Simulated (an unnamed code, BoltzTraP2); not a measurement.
# Carriers in RaF2

Wanted: the gap, valleys, effective masses and constant-relaxation-time transport of RaF2.

Method: DFT PBEsol, scalar-relativistic, plane waves, PAW, in the unnamed code.

The database entry behind the starting cell is an old determination (1936), so it need not match the best structure at ambient conditions.

## (1) The structure

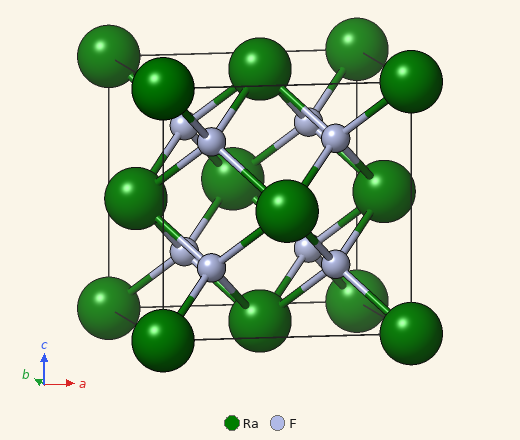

The cell as given, slightly off an axis (radium dark green, fluorine light blue). This picture shows the conventional cell, with its axes. Some periodic images of atoms are drawn too.

As a file:

```cif
data_structure
_symmetry_space_group_name_H-M 'Fm-3m'
_symmetry_Int_Tables_number 225
_cell_length_a 6.3680
_cell_length_b 6.3680
_cell_length_c 6.3680
_cell_angle_alpha 90.000
_cell_angle_beta 90.000
_cell_angle_gamma 90.000
_cell_volume 258.23
loop_
_atom_site_label
_atom_site_type_symbol
_atom_site_symmetry_multiplicity
_atom_site_Wyckoff_symbol
_atom_site_fract_x
_atom_site_fract_y
_atom_site_fract_z
_atom_site_occupancy
Ra1 Ra 4 a 0.00000 0.00000 0.00000 1
F1 F 8 c 0.25000 0.75000 0.75000 1
```

## (2) A first look on a coarse mesh

A cheap first run: it tells metal from semiconductor and sets the mesh and the occupations of what follows.

Contents of input.yaml:

```yaml
crystal:
  lattice:
    - [0.0, 3.184, 3.184]
    - [3.184, 0.0, 3.184]
    - [3.184, 3.184, 0.0]
  atoms:
    - { symbol: Ra, position: [0.0, 0.0, 0.0] }
    - { symbol: F, position: [0.25, 0.25, 0.25] }
    - { symbol: F, position: [0.75, 0.75, 0.75] }
kpoints:
  mp_grid: { grid: [6, 6, 6] }
hamiltonian:
  xc: pbesol
scf:
  occupations: { method: gaussian, width: 0.05 }
output:
  forces: true
  stress: true
  eigenvalues: true
```

Launch:

```console
> dft run input.yaml --threads 4 --pin off --max-ram 9216MiB --backend cpu --events-out ev --progress --plain --runs-dir out
```

Numbers of over 12 decimals in the logs are rounded to 6 here.

The program printed:

```text
Engine: dft, aarch64-unknown-linux-gnu
Pseudopotentials: kind: paw
Pseudopotential: Ra, paw, valence charge 20, recommended cutoff 540 eV (normal), Ra.paw
Pseudopotential: F, paw, valence charge 7, recommended cutoff 420 eV (normal), F.paw
Functional definition: PBEsol
  exchange = pbesol_x
  correlation = pbesol_c
Crystal: 3 atoms, lattice volume = 64.558 Å³
Basis set: ecut = 540 eV, 1837 PW (Γ), exchange–correlation on 80×80×80 points (8 copies of the dense FFT grid, shifted against one another)
Bands: 21, of which v1, the nominal top of the filled ones, is band 17 counted from 1 (16 counted from 0)
Symmetry: 48 space group operations
Space group: Fm-3m (ITA 225), of the structure as read, at distance tolerance 4.0e-5 Å
k-points: 16 of 216
Non-local potential: Ra, projectors of the file, l = 0: 3, l = 1: 3, l = 2: 3, l = 3: 3
Non-local potential: F, projectors of the file, l = 0: 2, l = 1: 2, l = 2: 1
PAW form: soft (Blöchl's): semilocal exchange-correlation on the pseudo side does not see the compensation charge
PAW frozen core: Ra, regenerated for the run's functional, and the local potential with it (the file was generated under x = pbe(κ = 0.804, μ = 0.219515), c = pbe(β = 0.066725))
PAW frozen core: F, regenerated for the run's functional, and the local potential with it (the file was generated under x = pbe(κ = 0.804, μ = 0.219515), c = pbe(β = 0.066725))
PAW one-centre angular grid: Ra, 590 points (default); XC on 64 Gauss nodes
PAW one-centre angular grid: F, 110 points (default); XC on 64 Gauss nodes
Initial density: superposition of atomic densities (chi_scale 0.1, normalization cell, long waves kept (reshape's long-wave potential 0.00 eV rms))
Initial wavefunctions: pseudopotential atomic-orbital guess
Functional: x = pbesol(κ = 0.804, μ = 0.123457), c = pbesol(β = 0.046)
SCF iter   1: F=—  HF=-16800.466273 eV  |F-HF|=—  |Δ(HF+E_count)|=         —  Δρ=2.34e-1  dr2=3.31e1  ethr=3.10e-3  ⟨swp⟩=9.8  Hψ=2264  notcnv=0
preconditioner: auto → none  [insulator: Δε(μ)=2.296 eV  Ē_g=12.792 eV  σ=0.050 eV  W_gap=1.00  n_scr=14 (ndim 8)  ℏωp=21.7 eV  f_vac=0.027  D(μ)=0.00/eV (n_scr^D=0)  ε∞_Penn≈3.9]
SCF iter   2: F=—  HF=-16797.099069 eV  |F-HF|=—  |Δ(HF+E_count)|=    3.37e0  Δρ=1.97e-1  dr2=1.60e1  ethr=3.10e-3  ⟨swp⟩=6.1  Hψ=1149  notcnv=0
SCF iter   3: F=—  HF=-16792.114797 eV  |F-HF|=—  |Δ(HF+E_count)|=    4.98e0  Δρ=3.14e-2  dr2=5.73e-1  ethr=3.10e-3  ⟨swp⟩=4.5  Hψ=906  notcnv=0
SCF iter   4: F=—  HF=-16792.065734 eV  |F-HF|=—  |Δ(HF+E_count)|=   4.91e-2  Δρ=1.65e-2  dr2=1.23e-1  ethr=1.69e-3  ⟨swp⟩=2.8  Hψ=721  notcnv=0
SCF iter   5: F=—  HF=-16792.040327 eV  |F-HF|=—  |Δ(HF+E_count)|=   2.54e-2  Δρ=1.41e-3  dr2=1.21e-3  ethr=3.62e-4  ⟨swp⟩=3.1  Hψ=646  notcnv=0
SCF iter   6: F=—  HF=-16792.041496 eV  |F-HF|=—  |Δ(HF+E_count)|=   1.17e-3  Δρ=3.10e-4  dr2=4.52e-5  ethr=3.56e-6  ⟨swp⟩=2.0  Hψ=570  notcnv=0
SCF iter   7: F=—  HF=-16792.041593 eV  |F-HF|=—  |Δ(HF+E_count)|=   9.72e-5  Δρ=5.82e-5  dr2=2.45e-6  ethr=1.33e-7  ⟨swp⟩=2.0  Hψ=478  notcnv=0
SCF iter   8: F=—  HF=-16792.041594 eV  |F-HF|=—  |Δ(HF+E_count)|=   5.23e-7  Δρ=2.67e-5  dr2=4.81e-7  ethr=7.20e-9  ⟨swp⟩=2.2  Hψ=468  notcnv=0
SCF iter   9: F=-16792.041594 eV  HF=-16792.041594 eV  |F-HF|=7.60e-9  |Δ(HF+E_count)|=   8.88e-8  Δρ=3.59e-6  dr2=1.04e-8  ethr=2.94e-10  ⟨swp⟩=9.4  Hψ=1993  notcnv=0
SCF 1 converged in 9 iterations: F = -16792.041594 eV  dr2 = 1.04e-8
  greatest PAW one-centre occupation: 0.994 electrons in one spin orbital (limit 2), on the Ra atom at site 0 (counted from 0), in its partial waves of l = 2
SCF converged after 9 iterations
Free energy (F): -16792.041594 eV
Harris-Foulkes:  -16792.041594 eV  (|F-HF|=7.60e-9)
Internal energy: -16792.041594 eV  (E = F + TS)
E sigma→0 (E₀):  -16792.041594 eV
Fermi energy:    7.623021 eV
--- Per-component energies (eV) ---
  E_band       = -599.301595
  E_kinetic    = 738.707426
  E_local      = -4094.707359  (includes V_loc(G=0)·N_el)
  E_nonlocal   = 636.222292
  E_hartree    = 1537.419168
  E_xc         = -752.977138
  E_vxc        = -400.772418  (∫ρ·V_xc dr)
  E_paw        = -11647.007378  (= ΣΔE_a)
  E_vpaw       = -553.587821  (= ΣTr[D̂ρ^β])
  E_aug_tail   = 0.001364  (compensation charges beyond the density's cutoff)
  E_ewald      = -3210.003068
  E_core_change = 0.303100  (= ΣΔE_core)
  E_smearing   = -0.000000  (= −TS)
  E_closure    = -0.000000  (closes the sum)
  Σ components = -16792.041594   (vs F -16792.041594, Δ=0.00e0)
--- Forces (eV/Å), atoms counted from 1 ---
  atom   1  Ra    -0.00000000     0.00000000     0.00000000
  atom   2  F     -0.00000000    -0.00000000     0.00000000
  atom   3  F     -0.00000000     0.00000000    -0.00000000
  max |Σ_I F_I| component: 4.63e-17 eV/Å
--- Stress (GPa, compression-positive) ---
       -0.961543       0.000000      -0.000000
        0.000000      -0.961543      -0.000000
       -0.000000      -0.000000      -0.961543
  P = ⅓ Tr σ = -0.9615 GPa (-9.615 kbar)
--- Band table (eV; the first three rows and the last of 16) ---
  k-point 0: bands = [... 13 lower, 3.1844, 4.4929, 4.4929, 4.4929, 10.6068, 14.3775, 14.3775, 16.4906]
  k-point 1: bands = [... 13 lower, 3.4772, 4.2961, 4.4854, 4.4854, 11.2816, 14.2843, 14.2843, 16.0759]
  k-point 2: bands = [... 13 lower, 3.9366, 4.1173, 4.5018, 4.5018, 12.5993, 14.1957, 14.1957, 14.9489]
  k-point 15: bands = [... 13 lower, 4.2837, 4.3144, 4.3769, 4.4454, 12.0357, 14.3666, 15.1077, 15.6390]
```

It took 1.2 s on 4 threads of Arm Neoverse V2, shared host; peak memory 0.43 GiB; 3.1 s of CPU time.

Reading the cycles: dr2 is the Hartree energy of the density residual (eV), the measure of convergence; HF is the Harris–Foulkes estimate of the energy, which meets the free energy F at convergence.

This step gave:

```yaml
free_energy: -16792.0416 eV
pressure: -0.9615 GPa
energy_per_atom: -5597.3472 eV
volume_per_atom: 21.52 Å³/atom
vbm_k: 0.1667, 0.3333, -0.5
cbm_k: 0, 0, 0
gap_on_the_ground_state_mesh: 5.969 eV
direct_gap_on_the_ground_state_mesh: 6.114 eV
```

The cell starts near rest (-1.0 GPa), and the mesh shows a gap of 5.97 eV.

## (3) Run at the given cell

The cell keeps its given size, so that the results do not carry the functional's error in volume. Symmetry or small forces leave the ions in place.

input.yaml, as its differences from that of step 2:

```diff
@@ -14,3 +14,3 @@
 scf:
-  occupations: { method: gaussian, width: 0.05 }
+  occupations: { method: gaussian, width: 0.02 }
 output:
@@ -19 +19,2 @@
   eigenvalues: true
+  populations: true
```

The program printed:

```text
[...]
Crystal: 3 atoms, lattice volume = 64.558 Å³
Basis set: ecut = 540 eV, 1837 PW (Γ), exchange–correlation on 80×80×80 points (8 copies of the dense FFT grid, shifted against one another)
Bands: 21, of which v1, the nominal top of the filled ones, is band 17 counted from 1 (16 counted from 0)
Symmetry: 48 space group operations
[...]
k-points: 16 of 216
[...]
SCF iter   1: F=—  HF=-16800.466238 eV  |F-HF|=—  |Δ(HF+E_count)|=         —  Δρ=2.34e-1  dr2=3.31e1  ethr=3.10e-3  ⟨swp⟩=10.1  Hψ=2319  notcnv=0
[...]
SCF iter   9: F=-16792.041594 eV  HF=-16792.041594 eV  |F-HF|=6.86e-9  |Δ(HF+E_count)|=   8.56e-8  Δρ=3.39e-6  dr2=9.52e-9  ethr=2.94e-10  ⟨swp⟩=8.7  Hψ=1938  notcnv=0
SCF 1 converged in 9 iterations: F = -16792.041594 eV  dr2 = 9.52e-9
[...]
SCF converged after 9 iterations
Free energy (F): -16792.041594 eV
[...]
Internal energy: -16792.041594 eV  (E = F + TS)
E sigma→0 (E₀):  -16792.041594 eV
Fermi energy:    7.622464 eV
[...]
--- Stress (GPa, compression-positive) ---
       -0.961550       0.000000       0.000000
        0.000000      -0.961550       0.000000
       -0.000000      -0.000000      -0.961550
  P = ⅓ Tr σ = -0.9615 GPa (-9.615 kbar)
--- Band table (eV; the first three rows and the last of 16) ---
  k-point 0: bands = [... 13 lower, 3.1844, 4.4929, 4.4929, 4.4929, 10.6068, 14.3775, 14.3775, 16.4906]
  k-point 1: bands = [... 13 lower, 3.4772, 4.2961, 4.4854, 4.4854, 11.2816, 14.2843, 14.2843, 16.0759]
  k-point 2: bands = [... 13 lower, 3.9366, 4.1173, 4.5018, 4.5018, 12.5993, 14.1957, 14.1957, 14.9489]
  k-point 15: bands = [... 13 lower, 4.2837, 4.3144, 4.3769, 4.4454, 12.0357, 14.3666, 15.1077, 15.6390]
--- Löwdin populations: 3 sites ---
  site symbol       q [e]
     0     Ra     18.2139
     1      F      7.7825
     2      F      7.7825
  spilling = 0.006500 (of n_electrons = 34.000000)
```

The job ended after 1.4 s (4 threads; peak memory 0.44 GiB; 3.5 s of CPU time).

At this level the gap is 5.97 eV on the k-mesh of the self-consistent run, which can miss the band edges.

## (4) Bands over the whole zone

Transport needs the bands over the whole zone. They are solved at fixed density on 12×12×12 points, with empty bands.

input.yaml, the sections that differ from step 3:

```yaml
kpoints:
  mp_grid: { grid: [6, 6, 6] }
  band_path:
    path:
      - [[0.0, 0.0, 0.0], [0.5, 0.0, 0.5], [0.625, 0.25, 0.625]]
      - [[0.375, 0.375, 0.75], [0.0, 0.0, 0.0], [0.5, 0.5, 0.5], [0.5, 0.25, 0.75], [0.5, 0.0, 0.5]]
    npoints: 8
scf:
  occupations: { method: gaussian, width: 0.01 }
  n_extra_bands: 9
output:
  eigenvalues: true
  boltztrap: { nscf_kmesh: [12, 12, 12] }
checkpoint:
  read: start.run
  write: ck
  compress: false
  write_wavefunctions: false
  write_every: 100000
# crystal, hamiltonian: as in step 3
```

The program printed:

```text
Warning: checkpoint.read: basis.xc_grid differs: saved 2, current 1 (points along each axis for each point of the dense box; where the key is left out runs that use forces, runs that use the stress, dielectric runs by a finite field, finite-displacement phonons, runs of phonons.displacement_patterns under a GGA or a meta-GGA, phonons by method: dfpt, dielectric runs by the response, runs on support functions, runs on [...]
[...]
Crystal: 3 atoms, lattice volume = 64.558 Å³
Basis set: ecut = 540 eV, 1837 PW (Γ)
Bands: 26, of which v1, the nominal top of the filled ones, is band 17 counted from 1 (16 counted from 0)
Symmetry: 48 space group operations
[...]
k-points: 16 of 216
[...]
iter 1 solved again at ethr=7.10e-7 eV; its pass at ethr=3.10e-3 eV (dr2=2.41e-4 eV) is discarded
SCF iter   1: F=—  HF=-16792.041656 eV  |F-HF|=—  |Δ(HF+E_count)|=         —  Δρ=2.97e-6  dr2=7.20e-9  ethr=7.10e-7  ⟨swp⟩=3.7  Hψ=3622  notcnv=0
eigensolver tolerance schedule: the retry pair's looser diagonalisation over-reported the residual by 33537.18 of it (diagonalisation noise at an unbounded share of the residual, at the tolerance the schedule requests for it); recorded, not acted on — ethr = c·dr2/N_el stays at c = 1.0e-1
[...]
SCF iter   2: F=—  HF=-16792.041653 eV  |F-HF|=—  |Δ(HF+E_count)|=   2.16e-6  Δρ=2.34e-6  dr2=1.30e-9  ethr=2.12e-11  ⟨swp⟩=6.2  Hψ=1758  notcnv=0
SCF iter   3: F=-16792.041653 eV  HF=-16792.041653 eV  |F-HF|=2.91e-11  |Δ(HF+E_count)|=  2.18e-10  Δρ=6.03e-7  dr2=2.77e-10  ethr=3.82e-12  ⟨swp⟩=1.0  Hψ=1072  notcnv=0
SCF 1 converged in 3 iterations: F = -16792.041653 eV  dr2 = 2.77e-10
[...]
NSCF: frozen V_eff on 50 k-points
[...]
SCF converged after 3 iterations
Free energy (F): -16792.041653 eV
[...]
Internal energy: -16792.041653 eV  (E = F + TS)
E sigma→0 (E₀):  -16792.041653 eV
Fermi energy:    7.622459 eV
[...]
--- Band table (eV; the first three rows and the last of 16) ---
  k-point 0: bands = [... 13 lower, 3.1845, 4.4930, 4.4930, 4.4930, 10.6069, 14.3775, 14.3775, 16.4907, ... 5 higher]
  k-point 1: bands = [... 13 lower, 3.4773, 4.2962, 4.4855, 4.4855, 11.2816, 14.2844, 14.2844, 16.0760, ... 5 higher]
  k-point 2: bands = [... 13 lower, 3.9367, 4.1174, 4.5019, 4.5019, 12.5994, 14.1958, 14.1958, 14.9489, ... 5 higher]
  k-point 15: bands = [... 13 lower, 4.2838, 4.3145, 4.3770, 4.4455, 12.0357, 14.3666, 15.1077, 15.6390, ... 5 higher]
```

The job ended after 2.8 s (4 threads; peak memory 0.42 GiB).

Numbers from this step:

```
free energy : -16792.0417 eV
```

The electronic bands at the labelled points (eV, zero at the Fermi level of the run; v1 is the highest filled band, c1 the lowest empty one):

| point | v4 | v3 | v2 | v1 | c1 | c2 | c3 | c4 |
| --- | --- | --- | --- | --- | --- | --- | --- | --- |
| Γ | -4.44 | -3.13 | -3.13 | -3.13 | 2.98 | 6.75 | 6.75 | 8.87 |
| X | -3.42 | -3.28 | -3.09 | -3.09 | 4.23 | 6.30 | 8.65 | 9.56 |
| U | -3.33 | -3.32 | -3.18 | -3.15 | 4.50 | 6.66 | 7.41 | 8.19 |
| jump to K | -3.33 | -3.32 | -3.18 | -3.15 | 4.50 | 6.66 | 7.41 | 8.19 |
| Γ | -4.44 | -3.13 | -3.13 | -3.13 | 2.98 | 6.75 | 6.75 | 8.87 |
| L | -3.77 | -3.25 | -3.09 | -3.09 | 5.92 | 6.25 | 6.56 | 6.56 |
| W | -3.33 | -3.31 | -3.26 | -3.26 | 4.49 | 7.21 | 7.29 | 7.29 |
| X | -3.42 | -3.28 | -3.09 | -3.09 | 4.23 | 6.30 | 8.65 | 9.56 |

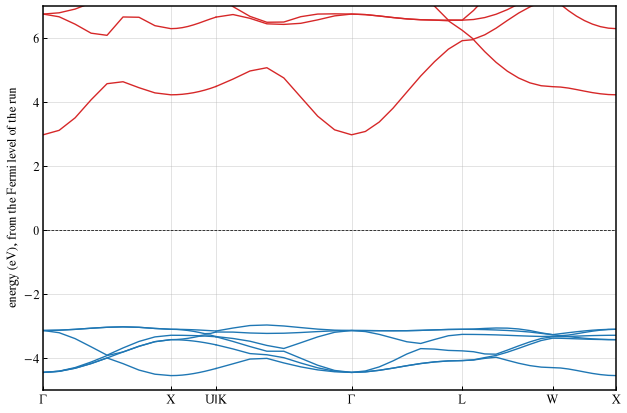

Electronic bands along the path; lines of filled and empty bands in two colours.

On this path the gap is indirect, 5.94 eV, with the valence top between K and Γ and the conduction bottom at Γ. The least direct gap is 6.11 eV.

## (5) Locating the extrema

An extremum need not lie on a mesh point. Small steps around each candidate give slope and curvature, and a Newton step moves towards the true extremum.

input.yaml, the sections that differ from step 4:

```yaml
kpoints:
  mp_grid: { grid: [6, 6, 6] }
output:
  eigenvalues: true
  eigenstates:
    kpoints:
      - [0.0, 0.25, -0.25]
      - [0.0, 0.286084392, -0.213915608]
      - [0.036084392, 0.25, -0.213915608]
      - [0.036084392, 0.286084392, -0.25]
      - [0.025515518, 0.275515518, -0.198968964]
      - [-0.025515518, 0.275515518, -0.25]
      - [0.025515518, 0.301031036, -0.224484482]
      - [-0.025515518, 0.25, -0.224484482]
      - [0.051031036, 0.275515518, -0.224484482]
      - [0.0, 0.224484482, -0.224484482]
      - [0.0, 0.213915608, -0.286084392]
      - [-0.036084392, 0.25, -0.286084392]
      - [-0.036084392, 0.213915608, -0.25]
      - [-0.025515518, 0.224484482, -0.301031036]
      - [0.025515518, 0.224484482, -0.25]
      - [-0.025515518, 0.198968964, -0.275515518]
      - [0.025515518, 0.25, -0.275515518]
      - [-0.051031036, 0.224484482, -0.275515518]
      - [0.0, 0.275515518, -0.275515518]
# crystal, hamiltonian, scf, checkpoint: as in step 4
```

The program printed:

```text
[...]
Crystal: 3 atoms, lattice volume = 64.558 Å³
Basis set: ecut = 540 eV, 1837 PW (Γ)
Bands: 26, of which v1, the nominal top of the filled ones, is band 17 counted from 1 (16 counted from 0)
Symmetry: 48 space group operations
[...]
k-points: 16 of 216
[...]
SCF iter   3: F=-16792.041653 eV  HF=-16792.041653 eV  |F-HF|=2.91e-11  |Δ(HF+E_count)|=  2.18e-10  Δρ=6.03e-7  dr2=2.77e-10  ethr=3.82e-12  ⟨swp⟩=1.0  Hψ=1072  notcnv=0
SCF 1 converged in 3 iterations: F = -16792.041653 eV  dr2 = 2.77e-10
[...]
SCF converged after 3 iterations
Free energy (F): -16792.041653 eV
[...]
Internal energy: -16792.041653 eV  (E = F + TS)
E sigma→0 (E₀):  -16792.041653 eV
Fermi energy:    7.622459 eV
[...]
--- Band table (eV; the first three rows and the last of 16) ---
  k-point 0: bands = [... 13 lower, 3.1845, 4.4930, 4.4930, 4.4930, 10.6069, 14.3775, 14.3775, 16.4907, ... 5 higher]
  k-point 1: bands = [... 13 lower, 3.4773, 4.2962, 4.4855, 4.4855, 11.2816, 14.2844, 14.2844, 16.0760, ... 5 higher]
  k-point 2: bands = [... 13 lower, 3.9367, 4.1174, 4.5019, 4.5019, 12.5994, 14.1958, 14.1958, 14.9489, ... 5 higher]
  k-point 15: bands = [... 13 lower, 4.2838, 4.3145, 4.3770, 4.4455, 12.0357, 14.3666, 15.1077, 15.6390, ... 5 higher]
```

Wall time 0.94 s (4 threads); peak memory 0.41 GiB; 3.1 s of CPU time.

## (6) Search between mesh points

input.yaml, the sections that differ from step 5:

```yaml
output:
  eigenvalues: true
  eigenstates:
    kpoints:
      - [0.0, 0.243779406, -0.243779406]
      - [0.0, 0.255807537, -0.231751276]
      - [0.012028131, 0.243779406, -0.231751276]
      - [0.012028131, 0.255807537, -0.243779406]
      - [0.008505173, 0.252284579, -0.226769061]
      - [-0.008505173, 0.252284579, -0.243779406]
      - [0.008505173, 0.260789752, -0.235274234]
      - [-0.008505173, 0.243779406, -0.235274234]
      - [0.017010345, 0.252284579, -0.235274234]
      - [0.0, 0.235274234, -0.235274234]
      - [0.0, 0.231751276, -0.255807537]
      - [-0.012028131, 0.243779406, -0.255807537]
      - [-0.012028131, 0.231751276, -0.243779406]
      - [-0.008505173, 0.235274234, -0.260789752]
      - [0.008505173, 0.235274234, -0.243779406]
      - [-0.008505173, 0.226769061, -0.252284579]
      - [0.008505173, 0.243779406, -0.252284579]
      - [-0.017010345, 0.235274234, -0.252284579]
      - [0.0, 0.252284579, -0.252284579]
# crystal, kpoints, hamiltonian, scf, checkpoint: as in step 5
```

The program printed:

```text
[...]
Crystal: 3 atoms, lattice volume = 64.558 Å³
Basis set: ecut = 540 eV, 1837 PW (Γ)
Bands: 26, of which v1, the nominal top of the filled ones, is band 17 counted from 1 (16 counted from 0)
Symmetry: 48 space group operations
[...]
k-points: 16 of 216
[...]
--- Band table (eV; the first three rows and the last of 16) ---
  k-point 0: bands = [... 13 lower, 3.1845, 4.4930, 4.4930, 4.4930, 10.6069, 14.3775, 14.3775, 16.4907, ... 5 higher]
  k-point 1: bands = [... 13 lower, 3.4773, 4.2962, 4.4855, 4.4855, 11.2816, 14.2844, 14.2844, 16.0760, ... 5 higher]
  k-point 2: bands = [... 13 lower, 3.9367, 4.1174, 4.5019, 4.5019, 12.5994, 14.1958, 14.1958, 14.9489, ... 5 higher]
  k-point 15: bands = [... 13 lower, 4.2838, 4.3145, 4.3770, 4.4455, 12.0357, 14.3666, 15.1077, 15.6390, ... 5 higher]
[key lines of the parts left out:]
SCF converged after 3 iterations
Free energy (F): -16792.041653 eV
Fermi energy:    7.622459 eV
```

The job ended after 0.95 s (4 threads; peak memory 0.41 GiB; 3.1 s of CPU time).

(Continued in part 2 of 2.)

[Launcher and loader lines and one remark on files are left out of these logs.]

[Logs are printed without paths, hosts, clocks, repeated set-up lines and the standing remarks that a program may print on its own settings, such as how far it seeks lower states.]

[Hosts, paths, dates, database ids (printed as entryN), source tags and the programs' standing remarks are cut or masked in the printed files.]
